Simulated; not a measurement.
# GaN: single-point calculation

- system: GaN (6 atoms in the cell)
- method: DFT, LDA, dispersion d3bjatm, plane waves, PAW, no spin polarisation

The structure derives from a Materials Project entry. Figures and captions count atoms from 1; the log counts them from 0 in places.

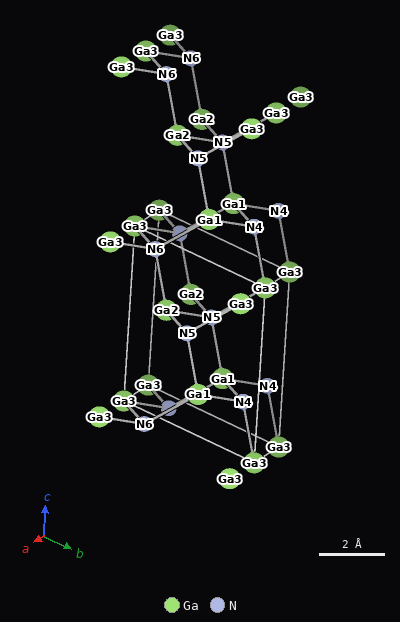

**Figure 1.** The input geometry (ball-and-stick view of the reduced cell, repeated 2 × 1 × 2, seen slightly off an axis; atoms are numbered from 1 in the order of the input).

The input
```yaml
crystal:
  lattice:
    - [5.6033815918, 0.0, 7.5526e-06]
    - [0.0, 7.9243782423, -2.1056e-06]
    - [0.9338989887, 2.6414590087, 1.553642865]
  atoms:
    - { symbol: Ga, position: [0.3316034886, 0.6658018772, 1.028e-07] }
    - { symbol: Ga, position: [0.6649368219, 0.3324685439, 1.028e-07] }
    - { symbol: Ga, position: [-0.0017298448, -0.0008647895, 1.028e-07] }
    - { symbol: "N", position: [0.3350631781, 0.4175314561, -1.028e-07] }
    - { symbol: "N", position: [0.6683965114, 0.0841981228, -1.028e-07] }
    - { symbol: "N", position: [0.0017298448, 0.7508647895, -1.028e-07] }
  symmetry: { detect: false }
basis:
  ecutwfc: 420
kpoints:
  mp_grid: { grid: [6, 5, 22] }
hamiltonian:
  xc: lda
  dispersion: d3bjatm
scf:
  occupations: { method: gaussian, width: 0.02 }
output:
  forces: true
  eigenvalues: true
  stress: true
```

Hardware: 8 threads of Intel Xeon @ 2.70GHz, 189 GiB of memory available, shared host.

Command:
```bash
dft run input.yaml --threads 8 --pin off --max-ram 20480MiB --backend cpu --events-out ev --progress --plain --runs-dir out
```

Log
```
Warning: the engine holds no damping parameters fitted to this dispersion correction and functional, so the run takes those fitted to pbe (hamiltonian.dispersion, under Limitations)
Engine: dft, x86_64-unknown-linux-gnu
Pseudopotentials: kind: paw
Pseudopotential: Ga, paw, valence charge 13, recommended cutoff 420 eV (normal), Ga.paw
Pseudopotential: N, paw, valence charge 5, recommended cutoff 420 eV (normal), N.paw
Functional definition: SPW92
  exchange = slater_x
  correlation = pw_c
Crystal: 6 atoms, lattice volume = 68.987 Å³
Basis set: ecut = 420 eV, 1345 PW (Γ)
Bands: 33, of which v1, the nominal top of the filled ones, is band 27 counted from 1 (26 counted from 0)
Symmetry: 1 space group operations
k-points: 332 of 660 (time reversal used)
Non-local potential: Ga, projectors of the file, l = 0: 2, l = 1: 2, l = 2: 3, l = 3: 1
Non-local potential: N, projectors of the file, l = 0: 2, l = 1: 2, l = 2: 1
PAW form: soft (Blöchl's): semilocal exchange-correlation on the pseudo side does not see the compensation charge
PAW frozen core: Ga, regenerated for the run's functional, and the local potential with it (the file was generated under x = pbe(κ = 0.804, μ = 0.2195149727645171), c = pbe(β = 0.06672455060314922))
PAW frozen core: N, regenerated for the run's functional, and the local potential with it (the file was generated under x = pbe(κ = 0.804, μ = 0.2195149727645171), c = pbe(β = 0.06672455060314922))
PAW one-centre angular grid: Ga, 590 points (default); XC on 64 Gauss nodes
PAW one-centre angular grid: N, 110 points (default); XC on 64 Gauss nodes
Initial density: superposition of atomic densities (neutral atoms: chi_scale 0, normalization atom), corrected by the library's trained network
Initial wavefunctions: pseudopotential atomic-orbital guess
Functional: x = slater, c = lda
SCF iter   1: F=—  HF=-12247.576609 eV  |F-HF|=—  |Δ(HF+E_count)|=         —  Δρ=1.33e-2  dr2=1.19e-1  ethr=1.77e-3  ⟨swp⟩=6.2  Hψ=40783  notcnv=0
preconditioner: auto → Resta (q_TF=auto, 2.619 Å⁻¹)  ε∞=5.0  [insulator: Δε(μ)=1.388 eV  Ē_g=16.374 eV  σ=0.020 eV  W_gap=1.00  n_scr=20 (ndim 8)  ℏωp=32.9 eV  f_vac=0.001  D(μ)=0.00/eV (n_scr^D=0)  ε∞_Penn≈5.0]
SCF iter   2: F=—  HF=-12247.543402 eV  |F-HF|=—  |Δ(HF+E_count)|=   3.32e-2  Δρ=3.58e-3  dr2=4.88e-3  ethr=2.19e-4  ⟨swp⟩=2.1  Hψ=17011  notcnv=0  defer=482
SCF iter   3: F=—  HF=-12247.542015 eV  |F-HF|=—  |Δ(HF+E_count)|=   1.39e-3  Δρ=1.63e-3  dr2=9.16e-4  ethr=9.04e-6  ⟨swp⟩=1.3  Hψ=10631  notcnv=0  defer=150
automatic band count: iteration 3 solves 32 bands in place of 33: the levels show a gap, and the empty bands left out lie too high to hold charge; the band table lists the bands solved (type scf.n_extra_bands for more)
SCF iter   4: F=—  HF=-12247.541697 eV  |F-HF|=—  |Δ(HF+E_count)|=   3.17e-4  Δρ=1.37e-4  dr2=7.83e-6  ethr=1.70e-6  ⟨swp⟩=2.1  Hψ=13519  notcnv=0  defer=150
SCF iter   5: F=—  HF=-12247.541697 eV  |F-HF|=—  |Δ(HF+E_count)|=   5.61e-7  Δρ=3.29e-5  dr2=7.19e-7  ethr=1.45e-8  ⟨swp⟩=2.2  Hψ=19319  notcnv=0  defer=150
SCF iter   6: F=—  HF=-12247.541696 eV  |F-HF|=—  |Δ(HF+E_count)|=   3.71e-7  Δρ=1.85e-5  dr2=1.58e-7  ethr=1.85e-10  ⟨swp⟩=7.4  Hψ=51121  notcnv=0
SCF iter   7: F=-12247.541696 eV  HF=-12247.541696 eV  |F-HF|=7.11e-9  |Δ(HF+E_count)|=   9.05e-8  Δρ=4.97e-6  dr2=1.63e-8  ethr=1.85e-10  ⟨swp⟩=4.2  Hψ=39157  notcnv=0
SCF 1 converged in 7 iterations: F = -12247.541696 eV  dr2 = 1.63e-8
  greatest PAW one-centre occupation: 0.996 electrons in one spin orbital (limit 2), on the Ga atom at site 0 (counted from 0), in its partial waves of l = 2
SCF converged after 7 iterations
Free energy (F): -12247.541696 eV
Harris-Foulkes:  -12247.541696 eV  (|F-HF|=7.11e-9)
Internal energy: -12247.541696 eV  (E = F + TS)
E sigma→0 (E₀):  -12247.541696 eV
Fermi energy:    10.128466 eV
--- Per-component energies (eV) ---
  E_band       = -42.800443
  E_kinetic    = 738.846045
  E_local      = -5870.513336  (includes V_loc(G=0)·N_el)
  E_nonlocal   = 1432.384870
  E_hartree    = 2690.480903
  E_xc         = -382.777125
  E_vxc        = -401.666320  (∫ρ·V_xc dr)
  E_paw        = -6105.029124  (= ΣΔE_a)
  E_vpaw       = -1322.822431  (= ΣTr[D̂ρ^β])
  E_aug_tail   = 0.000117  (compensation charges beyond the density's cutoff)
  E_ewald      = -4754.943225
  E_disp       = -1.416394  (pairwise vdW)
  E_core_change = 5.425572  (= ΣΔE_core)
  E_smearing   = -0.000000  (= −TS)
  E_closure    = -0.000000  (closes the sum)
  Σ components = -12247.541696   (vs F -12247.541696, Δ=0.00e0)
--- Forces (eV/Å), atoms counted from 1 ---
  atom   1  Ga     0.00051148     0.00035611     0.00001195
  atom   2  Ga     0.00050778     0.00035687     0.00001263
  atom   3  Ga     0.00050931     0.00035825     0.00000944
  atom   4  N     -0.00050749    -0.00035557    -0.00001121
  atom   5  N     -0.00050728    -0.00035546    -0.00001143
  atom   6  N     -0.00050745    -0.00035522    -0.00001175
  max |Σ_I F_I| component: 6.34e-6 eV/Å
--- Stress (GPa, compression-positive) ---
      -13.521190       1.571049      -0.000090
        1.571049     -14.632747      -0.000223
       -0.000090      -0.000223      -3.175759
  P = ⅓ Tr σ = -10.4432 GPa (-104.432 kbar)
--- Band table (eV; the first three rows and the last of 332) ---
  k-point 0: bands = ["-6.5558", "-5.6193", "-5.6193", "-4.3919", "-4.3742", "-4.3622", "-4.2686", "-4.2686", "-4.1608", "-4.1608", "-4.1129", "-4.1129", "-4.0674", "-4.0650", "-4.0461", "-4.0461", "-2.1299", "-2.1299", "3.3278", "3.3278", "4.9228", "4.9228", "7.3415", "7.3415", "9.1163", "9.1351", "9.3798", "10.8771", "14.7413", "14.7413", "16.8228", "16.8228"]
  k-point 1: bands = ["-6.4905", "-5.6388", "-5.6127", "-4.3796", "-4.3674", "-4.3425", "-4.2711", "-4.2656", "-4.1914", "-4.1639", "-4.1114", "-4.0959", "-4.0691", "-4.0657", "-4.0536", "-4.0280", "-2.3242", "-2.0533", "3.1205", "3.2508", "5.1027", "5.4745", "7.0812", "7.4973", "8.7014", "9.0136", "9.0963", "11.4267", "14.4731", "15.3032", "16.6269", "16.7897"]
  k-point 2: bands = ["-6.3137", "-5.6665", "-5.6195", "-4.3497", "-4.3479", "-4.2776", "-4.2663", "-4.2583", "-4.2216", "-4.1867", "-4.1082", "-4.0822", "-4.0795", "-4.0563", "-4.0437", "-4.0162", "-2.5180", "-2.1996", "2.8258", "3.3128", "5.6334", "6.2875", "6.8168", "7.5315", "7.6460", "8.6355", "9.0274", "12.2858", "14.5383", "15.7348", "16.2647", "16.6920"]
  k-point 331: bands = ["-5.8577", "-5.8296", "-5.7282", "-4.2889", "-4.2856", "-4.2840", "-4.2834", "-4.2575", "-4.2552", "-4.1522", "-4.1407", "-4.0307", "-4.0295", "-4.0289", "-4.0097", "-3.6565", "-3.5545", "-2.5708", "2.2292", "4.5995", "4.9542", "7.3648", "7.6248", "7.9810", "8.0303", "8.1066", "8.1283", "13.6398", "14.1480", "14.3275", "16.8642", "16.9395"]
```

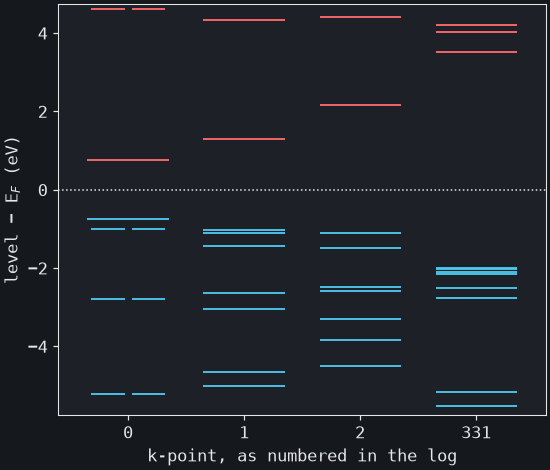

**Figure 2.** Kohn–Sham levels near the Fermi level (dotted) at the few k-points that the log prints; levels within 0.02 eV of each other stand side by side. Among these points the highest filled and lowest empty levels are 1.50 eV apart, which is the gap on the mesh.

Summary

```csv
quantity,value
outcome,converged
space group (tolerance 0.01 Å),Imm2 (44)
electrons treated,54
free energy,−12247.5417 eV
Fermi energy,10.128 eV
gap on the k-point mesh,1.50 eV
pressure,−10.44 GPa
largest force (length of the vector),0.001 eV/Å
wall time,13 s (CPU time 94 s)
peak memory,1 GiB
```

Settings chosen away from the usual ones: crystal.symmetry set to {"detect": false}; hamiltonian.dispersion set to d3bjatm. Notes on the run: the dispersion correction has no parameters fitted for this combination and takes those fitted for PBE.
